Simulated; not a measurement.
## Magnetocrystalline anisotropy of GdIn5Rh

Aim: the direction that the moments of GdIn5Rh prefer, and how far the answer is converged.

Main program and level: unnamed code; LDA with U = 6 eV on Gd f; plane-wave spin-polarised DFT, collinear, default PAW files, self-consistent single point.

### 1. The starting structure

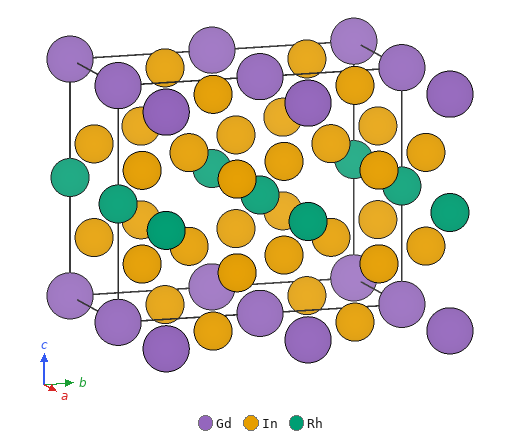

Start, viewed slightly off an axis; gadolinium purple, indium orange, rhodium teal. 2×1×1 cells are drawn. Some periodic images of atoms are drawn too.

### 2. Self-consistent state

The anisotropy is taken about the antiferromagnetic state from the start «antiferro q=(0,1/2,0) +−», the lowest with moments of 3 typed orders that finished; other orders were not tried. Wavevectors q are in fractions of the reciprocal vectors of the smallest cell of the crystal, not of the conventional one.

input.yaml reads:

```yaml
crystal:
  lattice:
    - [4.64585129, 0.0, 0.0]
    - [0.0, 9.29170258, 0.0]
    - [0.0, 0.0, 7.47232489]
  atoms:
    - { symbol: Gd, position: [0.0, 0.0, 0.0], spin: 7.0 }
    - { symbol: Gd, position: [0.0, 0.5, 0.0], spin: -7.0 }
    - { symbol: In, position: [0.0, 0.25, 0.30212564] }
    - { symbol: In, position: [0.0, 0.75, 0.30212564] }
    - { symbol: In, position: [0.0, 0.25, 0.69787436] }
    - { symbol: In, position: [0.0, 0.75, 0.69787436] }
    - { symbol: In, position: [0.5, 0.0, 0.30212564] }
    - { symbol: In, position: [0.5, 0.5, 0.30212564] }
    - { symbol: In, position: [0.5, 0.0, 0.69787436] }
    - { symbol: In, position: [0.5, 0.5, 0.69787436] }
    - { symbol: In, position: [0.5, 0.25, 0.0] }
    - { symbol: In, position: [0.5, 0.75, 0.0] }
    - { symbol: Rh, position: [0.0, 0.0, 0.5] }
    - { symbol: Rh, position: [0.0, 0.5, 0.5] }
magnetization:
  spin_polarized: true
kpoints:
  mp_grid: { grid: [8, 4, 6] }
hamiltonian:
  xc: lda
  hubbard: { sites: [{ species: Gd, l: f, u_eff: 6.0 }] }
scf:
  occupations: { method: fermi_dirac, width: 0.15 }
  lower_state_search: "off"
checkpoint:
  write: ground.run
  compress: false
  write_wavefunctions: false
  write_every: 100000
```

Launch:

```bash
> dft run input.yaml --threads 8 --pin off --max-ram 15360MiB --backend cpu --events-out ev --progress --plain --runs-dir out
```

Numbers of over 12 decimals in the logs are rounded to 6 here.

The program printed:

```text
Gd: projections on atomic orbitals take those of the free atom [Kr 4d10] 4f7 5s2 5p6 5d1 6s2, of charge +0.00 (hamiltonian.pseudopotentials.projection_atoms); the dataset's partial waves leave at most 2.5e-4 of an orbital's norm unspanned inside its sphere
In: projections on atomic orbitals take those of the free atom [Kr] 4d10 5s2 5p1, of charge +0.00 (hamiltonian.pseudopotentials.projection_atoms); the dataset's partial waves leave at most 3.8e-6 of an orbital's norm unspanned inside its sphere
Rh: projections on atomic orbitals take those of the free atom [Ar 3d10] 4s2 4p6 4d8 5s1, of charge +0.00 (hamiltonian.pseudopotentials.projection_atoms); the dataset's partial waves leave at most 8.9e-6 of an orbital's norm unspanned inside its sphere
band count auto-derived: 132, from the close of a first SCF at 129 (N_el = 200.0; filled up to band 100; 129 by the electrons, moments and atoms)
Engine: dft, aarch64-unknown-linux-gnu
Pseudopotentials: kind: paw
Pseudopotential: Gd, paw, valence charge 18, recommended cutoff 420 eV (normal), Gd.paw
Pseudopotential: In, paw, valence charge 13, recommended cutoff 420 eV (normal), In.paw
Pseudopotential: Rh, paw, valence charge 17, recommended cutoff 420 eV (normal), Rh.paw
Functional definition: SPW92
  exchange = slater_x
  correlation = pw_c
Crystal: 14 atoms, lattice volume = 322.564 Å³
Basis set: ecut = 420 eV, 6333 PW (Γ)
Bands: 129, of which v1, the nominal top of the filled ones, is band 100 counted from 1 (99 counted from 0)
Symmetry: 8 space group operations
Space group: Pmmm (ITA 47), of the structure as read, at distance tolerance 6.9e-5 Å
Magnetic group: BNS 47.254 (UNI 352), of the structure as read, at distance tolerance 6.9e-5 Å
k-points: 60 of 192
Non-local potential: Gd, projectors of the file, l = 0: 3, l = 1: 2, l = 2: 2, l = 3: 3
Non-local potential: In, projectors of the file, l = 0: 2, l = 1: 2, l = 2: 2, l = 3: 2
Non-local potential: Rh, projectors of the file, l = 0: 3, l = 1: 2, l = 2: 2, l = 3: 1
PAW form: soft (Blöchl's): semilocal exchange-correlation on the pseudo side does not see the compensation charge
PAW frozen core: Gd, regenerated for the run's functional, and the local potential with it (the file was generated under x = pbe(κ = 0.804, μ = 0.219515), c = pbe(β = 0.066725))
PAW frozen core: In, regenerated for the run's functional, and the local potential with it (the file was generated under x = pbe(κ = 0.804, μ = 0.219515), c = pbe(β = 0.066725))
PAW frozen core: Rh, regenerated for the run's functional, and the local potential with it (the file was generated under x = pbe(κ = 0.804, μ = 0.219515), c = pbe(β = 0.066725))
PAW one-centre angular grid: Gd, 590 points (default); XC on 64 Gauss nodes
PAW one-centre angular grid: In, 590 points (default); XC on 64 Gauss nodes
PAW one-centre angular grid: Rh, 590 points (default); XC on 64 Gauss nodes
Initial density: superposition of atomic densities (chi_scale 0.1, normalization cell, long waves kept (reshape's long-wave potential 0.13 eV rms))
Starting moments: Σ|m| = 14 μB on 2 of 14 sites
Starting magnetic order: antiferromagnet; a translation exchanges its spin sublattices: spin-degenerate at every k-point
Initial wavefunctions: pseudopotential atomic-orbital guess
Functional: x = slater, c = lda
SCF iter   1: F=—  HF=-85439.720428 eV  |F-HF|=—  |Δ(HF+E_count)|=         —  Δρ=2.98e-1 (↑2.98e-1 ↓2.98e-1)  dr2=2.08e3  dr2_m=4.56e1  M=0.000 μB ∫|m|=3.400 μB  β_m=0.30  ethr=3.10e-3  ⟨swp⟩=6.2  Hψ=29238  notcnv=0  defer=52
preconditioner: auto → Kerker (q_TF=auto, 2.519 Å⁻¹)  [metal: Δε(μ)=0.014 eV  Ē_g=13.242 eV  σ=0.150 eV  W_gap=0.02  n_scr=76 (ndim 8)  ℏωp=27.7 eV  f_vac=0.000  D(μ)=7.27/eV (n_scr^D=42)]
spin=Collinear: Kerker preconditioning applied to the charge; magnetization (m = ρ↑ − ρ↓) channel mixes plain (no charge-response kernel on spin).
[...]
E_hubbard    = 0.148693  (on-site DFT+U / exact-exchange correction)
  E_vhub       = -41.800815  (the Hubbard potential's part of the band-sum identity)
  E_paw        = -59563.655720  (= ΣΔE_a)
  E_vpaw       = -3785.174469  (= ΣTr[D̂ρ^β])
  E_aug_tail   = 0.001756  (compensation charges beyond the density's cutoff)
  E_ewald      = -20566.813496
  E_core_change = 6.648395  (= ΣΔE_core)
  E_smearing   = -0.374864  (= −TS)
  E_closure    = 0.000000  (closes the sum)
  Σ components = -85389.224899   (vs F -85389.224899, Δ=0.00e0)
--- Band table (eV; the first three rows and the last of 120) ---
  k-point 0 ↑: bands = [... 96 lower, 11.7309, 13.1469, 13.1947, 13.2455, 13.4841, 13.7938, 13.8150, 14.1256, ... 25 higher]
  k-point 1 ↑: bands = [... 96 lower, 12.0523, 12.7559, 12.8770, 13.0447, 13.0694, 13.3656, 14.0847, 14.3581, ... 25 higher]
  k-point 2 ↑: bands = [... 96 lower, 11.8745, 12.3397, 12.5044, 12.8235, 12.8336, 12.9749, 13.4568, 13.9185, ... 25 higher]
  k-point 59 ↓: bands = [... 96 lower, 11.1636, 11.2273, 11.2866, 12.0907, 12.1999, 12.9078, 12.9981, 13.3487, ... 25 higher]
Bands: 132, of which v1, the nominal top of the filled ones, is band 100 counted from 1 (99 counted from 0)
Initial density: handed on by an earlier stage of this run
Starting moments: Σ|m| = 14 μB on 2 of 14 sites; this step starts from the density that it was given
iter 1 solved again at ethr=4.49e-8 eV; its pass at ethr=3.10e-3 eV (dr2=8.98e-5 eV) is discarded
SCF iter   1: F=—  HF=-85389.224899 eV  |F-HF|=—  |Δ(HF+E_count)|=         —  Δρ=1.30e-6 (↑1.30e-6 ↓1.30e-6)  dr2=5.49e-8  dr2_m=8.73e-11  M=0.000 μB ∫|m|=14.768 μB  β_m=0.30  ethr=4.49e-8  ⟨swp⟩=3.4  Hψ=52593  notcnv=0
preconditioner: auto → Kerker (q_TF=auto, 2.519 Å⁻¹)  [metal: Δε(μ)=0.008 eV  Ē_g=14.280 eV  σ=0.150 eV  W_gap=0.01  n_scr=76 (ndim 8)  ℏωp=27.7 eV  f_vac=0.012  D(μ)=4.96/eV (n_scr^D=24)]
spin=Collinear: Kerker preconditioning applied to the charge; magnetization (m = ρ↑ − ρ↓) channel mixes plain (no charge-response kernel on spin).
SCF iter   2: F=-85389.224899 eV  HF=-85389.224899 eV  |F-HF|=1.27e-8  |Δ(HF+E_count)|=   6.34e-9  Δρ=9.49e-7 (↑9.49e-7 ↓9.49e-7)  dr2=2.90e-8  dr2_m=7.19e-11  M=0.000 μB ∫|m|=14.768 μB  ethr=2.74e-11  ⟨swp⟩=8.2  Hψ=33326  notcnv=0
SCF 2 converged in 2 iterations: F = -85389.224899 eV  dr2 = 2.90e-8
SCF converged after 19 iterations (17 of them on 129 bands)
Magnetization: 0.0000 μB (100.0000 up, 100.0000 down)
Absolute magnetization: 14.7759 μB (∫|ρ↑−ρ↓|, with the PAW one-centre terms)
Spin contamination: 7.0642 ħ² per cell (⟨S²⟩ above its minimum at these occupations)
Per-site moments (μB) at R_I (Å): [(7.145047, 1.336185), (-7.145047, 1.336185), (1.3178933699115287e-18, 1.135851), (3.3567284924142634e-16, 1.135851), (-4.353997416759551e-17, 1.135851), (9.258407738727102e-17, 1.135851), (-0.00507294, 1.135851), (0.00507294, 1.135851), (-0.00507294, 1.135851), (0.00507294, 1.135851), (-3.1190422436094977e-16, 1.336185), (3.031630595481205e-16, 1.336185), (0.00405121, 1.135851), (-0.00405121, 1.135851)]
Free energy (F): -85389.224899 eV
Harris-Foulkes:  -85389.224899 eV  (|F-HF|=1.27e-8)
Internal energy: -85388.850034 eV  (E = F + TS)
E sigma→0 (E₀):  -85389.037467 eV
Entropy (-TS):   -0.374865 eV (-26.776 meV/atom)
Fermi energy:    12.608028 eV
--- Per-component energies (eV) ---
  E_band       = -528.739389
  E_kinetic    = 4404.814792
  E_local      = -19221.407861  (includes V_loc(G=0)·N_el)
  E_nonlocal   = 5001.792090
  E_hartree    = 7599.114097
  E_xc         = -3049.493853
  E_vxc        = -2085.189578  (∫ρ·V_xc dr)
  E_hubbard    = 0.148692  (on-site DFT+U / exact-exchange correction)
  E_vhub       = -41.800815  (the Hubbard potential's part of the band-sum identity)
  E_paw        = -59563.654645  (= ΣΔE_a)
  E_vpaw       = -3785.173063  (= ΣTr[D̂ρ^β])
  E_aug_tail   = 0.001756  (compensation charges beyond the density's cutoff)
  E_ewald      = -20566.813496
  E_core_change = 6.648395  (= ΣΔE_core)
  E_smearing   = -0.374865  (= −TS)
  E_closure    = 0.000000  (closes the sum)
  Σ components = -85389.224899   (vs F -85389.224899, Δ=0.00e0)
--- Band table (eV; the first three rows and the last of 120) ---
  k-point 0 ↑: bands = [... 96 lower, 11.7309, 13.1469, 13.1947, 13.2455, 13.4841, 13.7938, 13.8151, 14.1256, ... 28 higher]
  k-point 1 ↑: bands = [... 96 lower, 12.0523, 12.7559, 12.8771, 13.0447, 13.0694, 13.3656, 14.0847, 14.3581, ... 28 higher]
  k-point 2 ↑: bands = [... 96 lower, 11.8745, 12.3397, 12.5045, 12.8235, 12.8336, 12.9749, 13.4568, 13.9185, ... 28 higher]
  k-point 59 ↓: bands = [... 96 lower, 11.1636, 11.2273, 11.2866, 12.0907, 12.1999, 12.9078, 12.9981, 13.3487, ... 28 higher]
Occupation matrices written to <dir>
```

Wall time 56 s (8 threads of Arm Neoverse V2, shared host); peak memory 4.7 GiB; 7.3 min of CPU time.

Reading the cycles: dr2 is the Hartree energy of the density residual (eV), the measure of convergence; HF is the Harris–Foulkes estimate of the energy, which meets the free energy F at convergence.

Site moment by atom:

| atom | site moment (μB) |
| --- | --- |
| Gd1 | 7.15 |
| Gd2 | -7.15 |
| In3 | 0.00 |
| In4 | 0.00 |
| In5 | 0.00 |
| In6 | 0.00 |
| In7 | -0.01 |
| In8 | 0.01 |
| In9 | -0.01 |
| In10 | 0.01 |
| In11 | 0.00 |
| In12 | 0.00 |
| Rh13 | 0.00 |
| Rh14 | 0.00 |

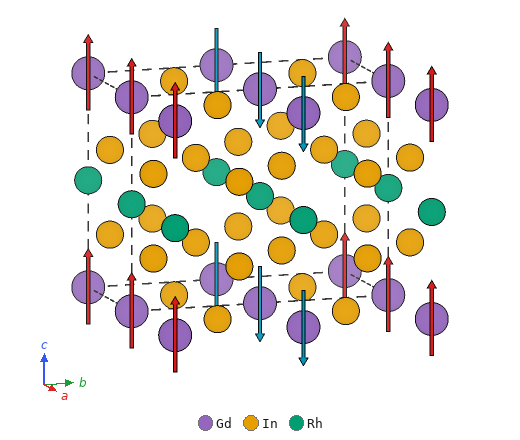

Site moment as arrows, the longest 7.15 μB. Up and down stand for the sign. Arrows give size and sign along the axis of quantisation, drawn up and down the page. The two directions have two colours. 2×1×1 cells are drawn. Some periodic images of atoms are drawn too.

### 3. Anisotropy on a 10×5×6 mesh

Without spin–orbit coupling the computed energy does not depend on the moments' direction. This run adds it in second variation and turns the moments along several directions.

Edit input.yaml of step 2 so:

```diff
@@ -6,4 +6,4 @@
   atoms:
-    - { symbol: Gd, position: [0.0, 0.0, 0.0], spin: 7.0 }
-    - { symbol: Gd, position: [0.0, 0.5, 0.0], spin: -7.0 }
+    - { symbol: Gd, position: [0.0, 0.0, 0.0], spin: 7.1 }
+    - { symbol: Gd, position: [0.0, 0.5, 0.0], spin: -7.1 }
     - { symbol: In, position: [0.0, 0.25, 0.30212564] }
@@ -30,6 +30,8 @@
   lower_state_search: "off"
+output:
+  eigenstates:
+    nscf_kmesh: { grid: [10, 5, 6] }
+    top_band: c300
+    magnetocrystalline_anisotropy: {}
 checkpoint:
-  write: ground.run
-  compress: false
-  write_wavefunctions: false
-  write_every: 100000
+  read: ground.run
```

The program printed:

```text
Warning: checkpoint.read: spin seed differs: saved …, current …; the loaded state replaces the seed-built initial guess (but the starting_ns of a DFT+U solve that opens without the state's occupation matrices), so the run may converge into the producing seed's basin, or, where the symmetry group that follows from this deck's starting moments and starting_ns does not hold the saved magnetisation, lose that magnetisation at its first build. Where atoms have moved since the state was saved, this difference can also decide whether moments are moved with them. A self-consistent run of this deck without the state starts from its starting moments and, under a DFT+U term, its starting_ns
[...]
band count auto-derived: 132 (N_el = 200.0; filled up to band 100; 129 by the electrons, moments and atoms)
[...]
Crystal: 14 atoms, lattice volume = 322.564 Å³
Basis set: ecut = 420 eV, 6333 PW (Γ)
Bands: 132, of which v1, the nominal top of the filled ones, is band 100 counted from 1 (99 counted from 0)
Symmetry: 8 space group operations
[...]
k-points: 60 of 192
[...]
Stability of the state it starts from, as read at its close in the collinear treatment: not read negative (Ritz values of 1 − χ₀K, real part plus size of imaginary part, from 0.90 to 1.0, by the mixing steps of its first SCF, on fewer bands, under the symmetry group of the SCF that read it); its run was given moments
[...]
the translation (0, 0.5, 0) carries every atom to within crystal.symmetry.tolerance of an atom of its element with the starting moment reversed, but both spin channels are solved: the run starts from a saved state that isn't shown to keep it, or this solve from the single point that its walk made first
[...]
SCF iter   2: F=-85389.224899 eV  HF=-85389.224899 eV  |F-HF|=8.85e-9  |Δ(HF+E_count)|=   5.25e-9  Δρ=8.01e-7 (↑8.01e-7 ↓8.01e-7)  dr2=2.05e-8  dr2_m=4.73e-11  M=0.000 μB ∫|m|=14.768 μB  ethr=1.40e-11  ⟨swp⟩=8.2  Hψ=70556  notcnv=0
SCF 1 converged in 2 iterations: F = -85389.224899 eV  dr2 = 2.05e-8
[...]
NSCF: frozen V_eff on 72 k-points
Magnetocrystalline anisotropy: 0 of 72 k-points coupled
Magnetocrystalline anisotropy: 6 of 72 k-points coupled
[...]
Magnetocrystalline anisotropy: 72 of 72 k-points coupled
WARN: output.eigenstates.magnetocrystalline_anisotropy: its error can be most of it. The directions' energies differ by 3.11e-4 eV, and taking the induced magnetisation to first order in the spin–orbit coupling leaves an estimated error of 7.39e-4 eV. Compare self-consistent runs with magnetization.spin_orbit
SCF converged after 2 iterations
Magnetization: 0.0000 μB (100.0000 up, 100.0000 down)
Absolute magnetization: 14.7759 μB (∫|ρ↑−ρ↓|, with the PAW one-centre terms)
[...]
Per-site moments (μB) at R_I (Å): [(7.145047, 1.336185), (-7.145047, 1.336185), (-7.495858797542656e-11, 1.135851), (-7.49583740455067e-11, 1.135851), (-7.495849855449024e-11, 1.135851), (-7.495854014899682e-11, 1.135851), (-0.00507294, 1.135851), (0.00507294, 1.135851), (-0.00507294, 1.135851), (0.00507294, 1.135851), (-1.1538292721191108e-9, 1.336185), (-1.1538288927676718e-9, 1.336185), (0.0040513, 1.135851), (-0.00405131, 1.135851)]
Free energy (F): -85389.224899 eV
[...]
Internal energy: -85388.850034 eV  (E = F + TS)
E sigma→0 (E₀):  -85389.037466 eV
Entropy (-TS):   -0.374865 eV (-26.776 meV/atom)
Fermi energy:    12.608029 eV
[...]
--- Band table (eV; the first three rows and the last of 120) ---
  k-point 0 ↑: bands = [... 96 lower, 11.7309, 13.1469, 13.1947, 13.2455, 13.4841, 13.7938, 13.8151, 14.1256, ... 28 higher]
  k-point 1 ↑: bands = [... 96 lower, 12.0523, 12.7559, 12.8771, 13.0447, 13.0694, 13.3656, 14.0847, 14.3581, ... 28 higher]
  k-point 2 ↑: bands = [... 96 lower, 11.8745, 12.3397, 12.5045, 12.8235, 12.8336, 12.9749, 13.4568, 13.9185, ... 28 higher]
  k-point 59 ↓: bands = [... 96 lower, 11.1636, 11.2273, 11.2866, 12.0907, 12.1999, 12.9078, 12.9981, 13.3487, ... 28 higher]
Occupation matrices written to <dir>
```

It took 6.6 min on 8 threads; peak memory 12 GiB.

This step gave:

| Property | Result |
| --- | --- |
| free energy | -85389.2249 eV |
| symmetry operations | 8 |
| final state | antiferromagnetic |
| electrons in the Hubbard shells | 7.016, 7.016 electrons |
| kernel scale | 1.011 |
| Goldstone residual | 0.007758 |

[end of part 1 of 2]

[Logs and program files are shortened in this print: banners, set-up blocks, solver, clock and traceback lines can be left out without a mark of their own.]

[Logs are printed without paths, hosts, clocks, repeated set-up lines and the standing remarks that a program may print on its own settings, such as how far it seeks lower states.]

[Hosts, paths, dates, database ids (printed as entryN), source tags and the programs' standing remarks are cut or masked in the printed files.]

[Where a cell is said to come from a database of computed structures, the database is the Materials Project.]
